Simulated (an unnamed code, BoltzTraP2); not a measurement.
**CsH: band edges, effective masses and transport**

How do electrons and holes move in CsH? Find the band edges, their curvature and the transport coefficients against doping.

Program: the unnamed code. Level of theory: DFT LDA, scalar-relativistic, plane waves, PAW. Results are calculated unless marked as measured.

## Step 1: Starting point

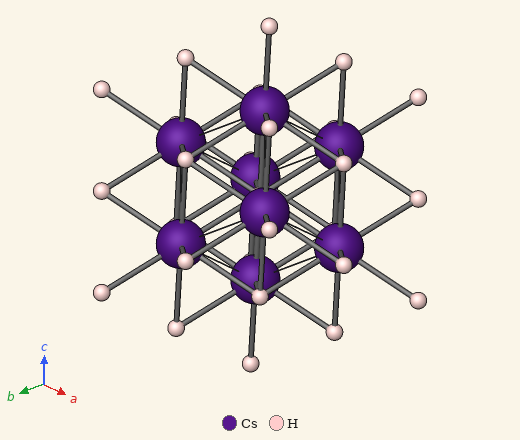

Start, viewed from a free direction; caesium purple, hydrogen pink. Some periodic images of atoms are drawn too.

## Step 2: A first look on a coarse mesh

A coarse mesh with broad smearing shows cheaply whether there is a gap and how far the cell is from rest. The later settings follow from it.

The input, input.yaml:

```yaml
crystal:
  lattice:
    - [3.818409, 0.0, 0.0]
    - [0.0, 3.818409, 0.0]
    - [0.0, 0.0, 3.818409]
  atoms:
    - { symbol: Cs, position: [0.0, 0.0, 0.0] }
    - { symbol: H, position: [0.5, 0.5, 0.5] }
kpoints:
  mp_grid: { grid: [6, 6, 6] }
hamiltonian:
  xc: lda
scf:
  occupations: { method: gaussian, width: 0.1 }
output:
  forces: true
  stress: true
  eigenvalues: true
```

Run with:

```sh
dft run input.yaml --threads 2 --pin off --max-ram 5120MiB --backend cpu --events-out ev --progress --plain --runs-dir out
```

Numbers of over 12 decimals in the logs are rounded to 6 here.

Log:

```text
Engine: dft, aarch64-unknown-linux-gnu
Pseudopotentials: kind: paw
Pseudopotential: Cs, paw, valence charge 9, recommended cutoff 420 eV (normal), Cs.paw
Pseudopotential: H, paw, valence charge 1, recommended cutoff 420 eV (normal), H.paw
Functional definition: SPW92
  exchange = slater_x
  correlation = pw_c
Crystal: 2 atoms, lattice volume = 55.673 Å³
Basis set: ecut = 420 eV, 1045 PW (Γ)
Bands: 9, of which v1, the nominal top of the filled ones, is band 5 counted from 1 (4 counted from 0)
Symmetry: 48 space group operations
Space group: Pm-3m (ITA 221), of the structure as read, at distance tolerance 3.8e-5 Å
k-points: 20 of 216
Non-local potential: Cs, projectors of the file, l = 0: 3, l = 1: 2, l = 2: 2, l = 3: 2
Non-local potential: H, projectors of the file, l = 0: 2, l = 1: 1
PAW form: soft (Blöchl's): semilocal exchange-correlation on the pseudo side does not see the compensation charge
PAW frozen core: Cs, regenerated for the run's functional, and the local potential with it (the file was generated under x = pbe(κ = 0.804, μ = 0.219515), c = pbe(β = 0.066725))
PAW one-centre angular grid: Cs, 194 points (default); XC on 64 Gauss nodes
PAW one-centre angular grid: H, 110 points (default); XC on 64 Gauss nodes
Initial density: superposition of atomic densities (neutral atoms: chi_scale 0, normalization atom), corrected by the library's trained network
Initial wavefunctions: pseudopotential atomic-orbital guess
Functional: x = slater, c = lda
SCF iter   1: F=—  HF=-5520.924396 eV  |F-HF|=—  |Δ(HF+E_count)|=         —  Δρ=8.70e-3  dr2=5.09e-2  ethr=1.77e-3  ⟨swp⟩=5.9  Hψ=1448  notcnv=0
preconditioner: auto → none  [insulator: Δε(μ)=2.018 eV  Ē_g=11.640 eV  σ=0.100 eV  W_gap=1.00  n_scr=6 (ndim 8)  ℏωp=14.1 eV  f_vac=0.000  D(μ)=0.00/eV (n_scr^D=0)  ε∞_Penn≈2.5]
SCF iter   2: F=—  HF=-5520.906365 eV  |F-HF|=—  |Δ(HF+E_count)|=   1.80e-2  Δρ=1.48e-3  dr2=1.04e-3  ethr=5.09e-4  ⟨swp⟩=2.0  Hψ=403  notcnv=0
SCF iter   3: F=—  HF=-5520.906149 eV  |F-HF|=—  |Δ(HF+E_count)|=   2.17e-4  Δρ=5.89e-4  dr2=1.32e-4  ethr=1.04e-5  ⟨swp⟩=1.2  Hψ=185  notcnv=0
SCF iter   4: F=—  HF=-5520.906141 eV  |F-HF|=—  |Δ(HF+E_count)|=   7.82e-6  Δρ=8.60e-5  dr2=1.76e-6  ethr=1.32e-6  ⟨swp⟩=2.1  Hψ=266  notcnv=0
SCF iter   5: F=—  HF=-5520.906141 eV  |F-HF|=—  |Δ(HF+E_count)|=   5.89e-7  Δρ=1.45e-5  dr2=1.23e-7  ethr=1.76e-8  ⟨swp⟩=2.0  Hψ=261  notcnv=0
SCF iter   6: F=-5520.906141 eV  HF=-5520.906141 eV  |F-HF|=1.27e-11  |Δ(HF+E_count)|=   6.02e-8  Δρ=1.11e-6  dr2=5.90e-10  ethr=1.00e-9  ⟨swp⟩=5.0  Hψ=909  notcnv=0
SCF 1 converged in 6 iterations: F = -5520.906141 eV  dr2 = 5.90e-10
  greatest PAW one-centre occupation: 0.928 electrons in one spin orbital (limit 2), on the Cs atom at site 0 (counted from 0), in its partial waves of l = 0
SCF converged after 6 iterations
Free energy (F): -5520.906141 eV
Harris-Foulkes:  -5520.906141 eV  (|F-HF|=1.27e-11)
Internal energy: -5520.906141 eV  (E = F + TS)
E sigma→0 (E₀):  -5520.906141 eV
Fermi energy:    5.359830 eV
--- Per-component energies (eV) ---
  E_band       = -53.910660
  E_kinetic    = 154.663964
  E_local      = -237.113505  (includes V_loc(G=0)·N_el)
  E_nonlocal   = 33.695807
  E_hartree    = 78.181107
  E_xc         = -181.456171
  E_vxc        = -137.908701  (∫ρ·V_xc dr)
  E_paw        = -4903.238849  (= ΣΔE_a)
  E_vpaw       = -23.609604  (= ΣTr[D̂ρ^β])
  E_aug_tail   = -0.000990  (compensation charges beyond the density's cutoff)
  E_ewald      = -465.908061
  E_core_change = 0.270556  (= ΣΔE_core)
  E_smearing   = -0.000000  (= −TS)
  E_closure    = -0.000000  (closes the sum)
  Σ components = -5520.906141   (vs F -5520.906141, Δ=0.00e0)
--- Forces (eV/Å), atoms counted from 1 ---
  atom   1  Cs     0.00000000     0.00000000     0.00000000
  atom   2  H      0.00000000     0.00000000     0.00000000
  max |Σ_I F_I| component: 1.28e-30 eV/Å
--- Stress (GPa, compression-positive) ---
       -1.939491      -0.000000       0.000000
        0.000000      -1.939491       0.000000
        0.000000       0.000000      -1.939491
  P = ⅓ Tr σ = -1.9395 GPa (-19.395 kbar)
--- Band table (eV; the first three rows and the last of 20) ---
  k-point 0: bands = ["-17.6989", "-3.6944", "-3.6944", "-3.6944", "2.1002", "7.3166", "7.3166", "11.1896", "13.5956"]
  k-point 1: bands = ["-17.6605", "-4.1559", "-3.6553", "-3.6553", "2.5221", "7.4795", "7.7729", "10.5615", "11.9080"]
  k-point 2: bands = ["-17.5815", "-4.9233", "-3.5749", "-3.5749", "3.3800", "7.2642", "7.8700", "10.5995", "10.5995"]
  k-point 19: bands = ["-17.2471", "-4.6984", "-4.6984", "-4.6984", "4.2131", "6.6993", "6.6993", "6.6993", "14.9689"]
```

Run time: 0.64 s. Hardware: 2 threads of Arm Neoverse V1, shared host; peak memory 0.27 GiB.

The column dr2 measures how far the density is from self-consistency, as an energy; F and HF (Harris–Foulkes) agree once it is small.

Numbers from this step:

```yaml
free_energy: -5520.9061 eV
pressure: -1.939 GPa
energy_per_atom: -2760.4531 eV
volume_per_atom: 27.84 Å³
vbm_k: -0.5, -0.5, -0.5
cbm_k: 0, 0, -0.5
gap_on_the_ground_state_mesh: 2.298 eV
direct_gap_on_the_ground_state_mesh: 2.486 eV
```

The cell starts stretched (-1.9 GPa), and the mesh shows a gap of 2.30 eV.

## Step 3: Relaxation

Gaps and masses hang on the geometry, which is therefore relaxed at this level first.

input.yaml, the sections that differ from step 2:

```yaml
kpoints:
  mp_grid: { grid: [8, 8, 8] }
scf:
  occupations: { method: gaussian, width: 0.02 }
output:
  forces: true
  stress: true
  eigenvalues: true
  write_density: true
  write_potential: true
  elf: true
  volumetric_format: npy
relax:
  adjacent_minimum: "off"
  f_tol: 0.005
  max_steps: 80
  cell: { stress_tol: 0.05 }
# crystal, hamiltonian: as in step 2
```

Log:

```text
[...]
Crystal: 2 atoms, lattice volume = 55.673 Å³
Basis set: ecut = 420 eV, 1045 PW (Γ)
Bands: 9, of which v1, the nominal top of the filled ones, is band 5 counted from 1 (4 counted from 0)
Symmetry: 48 space group operations
[...]
k-points: 35 of 512
[...]
SCF iter   1: F=—  HF=-5520.924531 eV  |F-HF|=—  |Δ(HF+E_count)|=         —  Δρ=8.71e-3  dr2=5.10e-2  ethr=1.77e-3  ⟨swp⟩=6.7  Hψ=2743  notcnv=0
[...]
SCF iter   6: F=-5520.906248 eV  HF=-5520.906248 eV  |F-HF|=3.43e-10  |Δ(HF+E_count)|=   7.08e-8  Δρ=1.46e-6  dr2=1.07e-9  ethr=1.00e-9  ⟨swp⟩=9.0  Hψ=2241  notcnv=0
SCF 1 converged in 6 iterations: F = -5520.906248 eV  dr2 = 1.07e-9
[...]
relax step   1: F+E_penalty+E_count = -5520.90624811 eV  Δ(F+E_penalty+E_count) = +0.000e0 eV  max|allowed force component| = 4.914e-30 eV/Å  Δτ_max = 0.0000 Å  P = -1.940 GPa  Ω = 55.673 Å³  (6 SCF iters, dr2 threshold 1.00e-7 eV, accepted)
Crystal: 2 atoms, lattice volume = 51.709 Å³
Basis set: ecut = 420 eV, 1021 PW (Γ)
[...]
iter 1 solved again at ethr=7.29e-5 eV; its pass at ethr=3.10e-3 eV (dr2=7.29e-3 eV) is discarded
[...]
SCF iter   4: F=-5520.945570 eV  HF=-5520.945570 eV  |F-HF|=1.44e-7  |Δ(HF+E_count)|=   3.41e-7  Δρ=1.63e-5  dr2=1.97e-7  ethr=2.00e-9  ⟨swp⟩=7.1  Hψ=2277  notcnv=0
SCF 2 converged in 4 iterations: F = -5520.945570 eV  dr2 = 1.97e-7
relax step   2: F+E_penalty+E_count = -5520.94557027 eV  Δ(F+E_penalty+E_count) = -3.932e-2 eV  max|allowed force component| = 8.957e-31 eV/Å  Δτ_max = 0.0000 Å  P = -1.122 GPa  Ω = 51.709 Å³  energy of the carried Pulay correction = +6.575e-4 eV  (4 SCF iters, dr2 threshold 2.00e-7 eV, accepted)
Crystal: 2 atoms, lattice volume = 47.114 Å³
Basis set: ecut = 420 eV, 925 PW (Γ)
[...]
SCF iter   6: F=-5520.957990 eV  HF=-5520.957990 eV  |F-HF|=8.94e-9  |Δ(HF+E_count)|=   2.07e-7  Δρ=5.16e-6  dr2=1.20e-8  ethr=2.00e-9  ⟨swp⟩=9.3  Hψ=2358  notcnv=0
SCF 3 converged in 6 iterations: F = -5520.957990 eV  dr2 = 1.20e-8
relax step   3: F+E_penalty+E_count = -5520.95798990 eV  Δ(F+E_penalty+E_count) = -1.242e-2 eV  max|allowed force component| = 2.465e-31 eV/Å  Δτ_max = 0.0000 Å  P = +0.456 GPa  Ω = 47.114 Å³  energy of the carried Pulay correction = +1.484e-3 eV  (6 SCF iters, dr2 threshold 2.00e-7 eV, accepted)
[...]
relax step   4: F+E_penalty+E_count = -5520.95931131 eV  Δ(F+E_penalty+E_count) = -1.321e-3 eV  max|allowed force component| = 2.630e-31 eV/Å  Δτ_max = 0.0000 Å  P = +0.013 GPa  Ω = 48.173 Å³  energy of the carried Pulay correction = +1.287e-3 eV  (4 SCF iters, dr2 threshold 2.00e-7 eV, accepted)
[...]
SCF iter   1: F=—  HF=-5520.958439 eV  |F-HF|=—  |Δ(HF+E_count)|=         —  Δρ=1.42e-4  dr2=9.55e-7  ethr=2.53e-6  ⟨swp⟩=2.9  Hψ=3536  notcnv=0
eigensolver tolerance schedule: the retry pair's looser diagonalisation over-reported the residual by 264.54 of it (diagonalisation noise at 0.28 of the residual, at the tolerance the schedule requests for it); recorded, not acted on — ethr = c·dr2/N_el stays at c = 1.0e-1
[...]
SCF iter   2: F=—  HF=-5520.958441 eV  |F-HF|=—  |Δ(HF+E_count)|=   2.25e-6  Δρ=7.03e-5  dr2=2.06e-7  ethr=9.55e-9  ⟨swp⟩=2.1  Hψ=396  notcnv=0
[...]
SCF iter   4: F=-5520.958442 eV  HF=-5520.958442 eV  |F-HF|=1.82e-12  |Δ(HF+E_count)|=   2.41e-9  Δρ=2.62e-7  dr2=1.92e-11  ethr=1.00e-12  ⟨swp⟩=4.9  Hψ=1561  notcnv=0
SCF 5 converged in 4 iterations: F = -5520.958442 eV  dr2 = 1.92e-11
relax step   5: F+E_penalty+E_count = -5520.95844201 eV  Δ(F+E_penalty+E_count) = +8.693e-4 eV  max|allowed force component| = 4.930e-31 eV/Å  Δτ_max = 0.0000 Å  P = -0.003 GPa  Ω = 48.173 Å³  stress off target by 3.31e-3 GPa  SCF on the basis re-selected at this cell (its energy is not comparable with the rows above)  (4 SCF iters)
basis re-selected at this cell: Δ(F+E_penalty+E_count) = +8.693e-4 eV, ΔP = -0.016 GPa vs the last step (what re-selecting the basis moved, of the pressure what is left beyond the Pulay correction that the steps carried, after the strain that the cell walked since its last selection, with what the two solves' SCF thresholds leave and, on support functions, any second-order correction that the steps lacked; it is no measure of the basis error at this ecutwfc). The dense FFT grid was sized anew with the basis: this SCF ran on 25×25×25 points, the steps before it on 27×27×27, so part of this shift can come from that change (see relax.cell in the input reference). [rest of the remark cut]
SCF converged after 4 iterations
Free energy (F): -5520.958442 eV
[...]
Internal energy: -5520.958442 eV  (E = F + TS)
E sigma→0 (E₀):  -5520.958442 eV
Fermi energy:    6.535026 eV
[...]
--- Stress (GPa, compression-positive) ---
       -0.003314       0.000000       0.000000
       -0.000000      -0.003314      -0.000000
        0.000000      -0.000000      -0.003314
  P = ⅓ Tr σ = -0.0033 GPa (-0.033 kbar)
--- Band table (eV; the first three rows and the last of 35) ---
[...]
--- Relaxed structure (4 steps of the walk, 4 accepted, 1 SCFs on fresh bases) ---
  F+E_penalty+E_count = -5520.95844201 eV   max|allowed force component| = 4.930e-31 eV/Å   (the final SCF, on the basis selected at the relaxed cell)
  cell:  # Å, volume = 48.1729 Å³
    - [3.638599, 0, 0]
    - [0, 3.638599, 0]
    - [0, 0, 3.638599]
  atoms:
    - { symbol: Cs, position: [0, 0, 0] }
    - { symbol: H, position: [0.500000, 0.500000, 0.500000] }
```

Run time: 4.6 s. Hardware: 2 threads; peak memory 0.31 GiB; 8.7 s of CPU time.

The steps of the relaxation:

| step | energy less that of the first step (eV) | largest force component (eV/Å) | pressure (GPa) | volume (Å³) |
| --- | --- | --- | --- | --- |
| 1 | 0.0000 | 0.0000 | -1.94 | 55.67 |
| 2 | -0.0393 | 0.0000 | -1.12 | 51.71 |
| 3 | -0.0517 | 0.0000 | 0.46 | 47.11 |
| 4 | -0.0531 | 0.0000 | 0.01 | 48.17 |
| 5* | -0.0522 | 0.0000 | 0.00 | 48.17 |

Relaxation steps marked * repeat the geometry before them on a plane-wave basis chosen anew for their cell, so energy and pressure can jump there.

The run keeps the 48 symmetry operations that it works with, so distortions that break them were not tested.

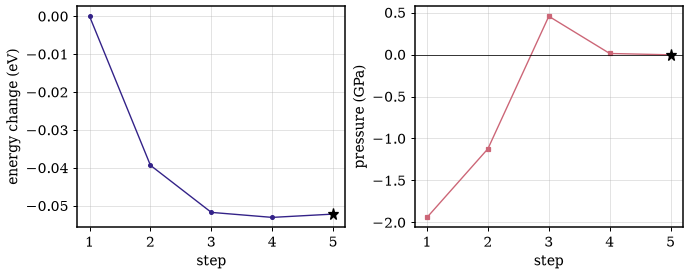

Energy and pressure along the relaxation. Stars mark steps on a basis chosen anew.

| conventional cell, symmetrised | before | after | change |
| --- | --- | --- | --- |
| a (Å) | 3.818 | 3.639 | -4.7 % |
| b (Å) | 3.818 | 3.639 | -4.7 % |
| c (Å) | 3.818 | 3.639 | -4.7 % |
| volume (Å³/atom) | 27.84 | 24.09 | -13.5 % |

Final coordinates:

```
Cs H
1.0
     3.63860    0.00000    0.00000
     0.00000    3.63860    0.00000
     0.00000    0.00000    3.63860
Cs H
1 1
Cartesian
  0.0000 0.0000 0.0000
  1.8193 1.8193 1.8193
```

Numbers from this step:

```
free energy                         : -5520.9584 eV
pressure                            : -0.003314 GPa
energy per atom                     : -2760.4792 eV
volume per atom                     : 24.09 Å³
CBM k                               : -0.5, -0.5, -0.5
gap on the ground-state mesh        : 2.420 eV
direct gap on the ground-state mesh : 2.420 eV
```

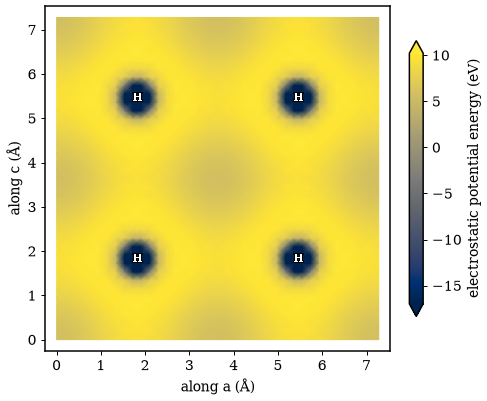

Electrostatic potential energy in the ac plane at fractional y = 0.500, with atoms of H within 0.2 Å of it. With pseudopotentials it is smooth inside the atoms' cores, unlike the true potential.

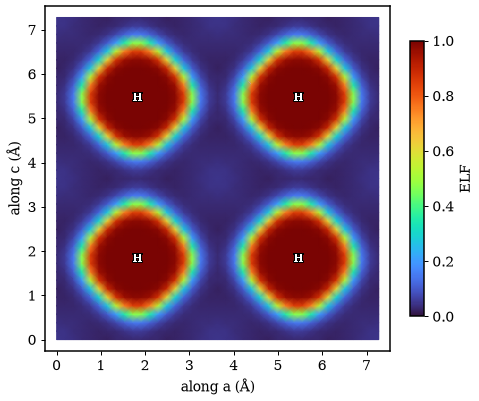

ELF in the ac plane at fractional y = 0.500, with atoms of H within 0.2 Å of it. It is the smooth field of the valence electrons, not physical close to the nuclei.

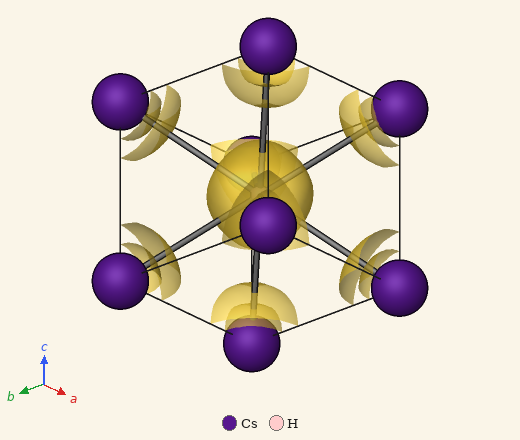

Surface of ELF = 0.85.

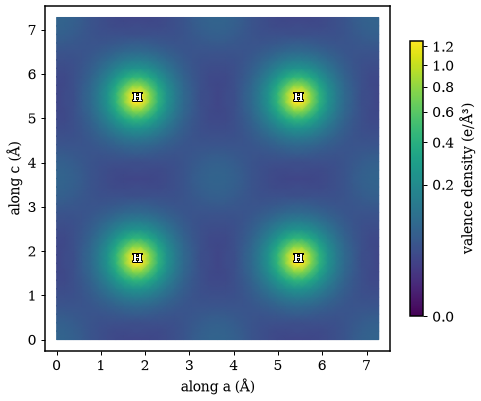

Valence density in the ac plane at fractional y = 0.500, with atoms of H within 0.2 Å of it. It is the smooth field of the valence electrons, not physical close to the nuclei. The colour scale is stretched toward low values.

The cell shrank by 13.5 % in volume.

## Step 4: Relaxing the structure

This relaxation starts from the cell in which the run before ended, with a plane-wave basis chosen for that cell.

input.yaml, as its differences from that of step 3:

```diff
@@ -2,5 +2,5 @@
   lattice:
-    - [3.818409, 0.0, 0.0]
-    - [0.0, 3.818409, 0.0]
-    - [0.0, 0.0, 3.818409]
+    - [3.63859862, 0.0, 0.0]
+    - [0.0, 3.63859862, 0.0]
+    - [0.0, 0.0, 3.63859862]
   atoms:
```

Log:

```text
[...]
Crystal: 2 atoms, lattice volume = 48.173 Å³
Basis set: ecut = 420 eV, 925 PW (Γ)
Bands: 9, of which v1, the nominal top of the filled ones, is band 5 counted from 1 (4 counted from 0)
Symmetry: 48 space group operations
[...]
k-points: 35 of 512
[...]
0.000000       0.000000      -0.003315
  P = ⅓ Tr σ = -0.0033 GPa (-0.033 kbar)
--- Band table (eV; the first three rows and the last of 35) ---
[...]
--- Relaxed structure (1 steps of the walk, 1 accepted, 1 SCFs on fresh bases) ---
[...]
cell:  # Å, volume = 48.1729 Å³
    - [3.63859862, 0.0, 0.0]
    - [0.0, 3.63859862, 0.0]
    - [0.0, 0.0, 3.63859862]
  atoms:
    - { symbol: Cs, position: [0.0, 0.0, 0.0] }
    - { symbol: H, position: [0.5, 0.5, 0.5] }
[key lines of the parts left out:]
SCF converged after 5 iterations
Free energy (F): -5520.958442 eV
Fermi energy:    6.535027 eV
```

It took 1.8 s on 2 threads; peak memory 0.3 GiB; 3.3 s of CPU time.

Little changed from the start: no atom moved by 0.005 Å and no cell edge by 0.1 %.

Numbers from this step:

```
pressure : -0.003315 GPa
```

## Step 5: Tighter thresholds

The runs that follow take small differences, which need a base closer to rest than an ordinary relaxation gives.

input.yaml, the sections that differ from step 4:

```yaml
scf:
  occupations: { method: fixed }
output:
  forces: true
  stress: true
  eigenvalues: true
relax:
  adjacent_minimum: "off"
  f_tol: 0.001
  max_steps: 60
  cell: { stress_tol: 0.01 }
# crystal, kpoints, hamiltonian: as in step 4
```

Log:

```text
[...]
Crystal: 2 atoms, lattice volume = 48.173 Å³
Basis set: ecut = 420 eV, 925 PW (Γ)
Bands: 9, of which v1, the nominal top of the filled ones, is band 5 counted from 1 (4 counted from 0)
Symmetry: 48 space group operations
[...]
k-points: 35 of 512
[...]
0.000000       0.000000      -0.003312
  P = ⅓ Tr σ = -0.0033 GPa (-0.033 kbar)
--- Band table (eV; the first three rows and the last of 35) ---
[...]
--- Relaxed structure (1 steps of the walk, 1 accepted, 1 SCFs on fresh bases) ---
[...]
cell:  # Å, volume = 48.1729 Å³
    - [3.63859862, 0.0, 0.0]
    - [0.0, 3.63859862, 0.0]
    - [0.0, 0.0, 3.63859862]
  atoms:
    - { symbol: Cs, position: [0.0, 0.0, 0.0] }
    - { symbol: H, position: [0.5, 0.5, 0.5] }
[key lines of the parts left out:]
SCF converged after 8 iterations
Free energy (F): -5520.958442 eV
Fermi energy:    5.325282 eV
```

It took 1.9 s on 2 threads; peak memory 0.29 GiB.

Little changed from the start: no atom moved by 0.005 Å and no cell edge by 0.1 %.

Numbers from this step:

| Property | Result |
| --- | --- |
| pressure | -0.003312 GPa |

[end of part 1 of 3]

[Launcher and loader lines and one remark on files are left out of these logs.]

[Logs are printed without paths, hosts, clocks, repeated set-up lines and the standing remarks that a program may print on its own settings, such as how far it seeks lower states.]

[Hosts, paths, dates, database ids (printed as entryN), source tags and the programs' standing remarks are cut or masked in the printed files.]
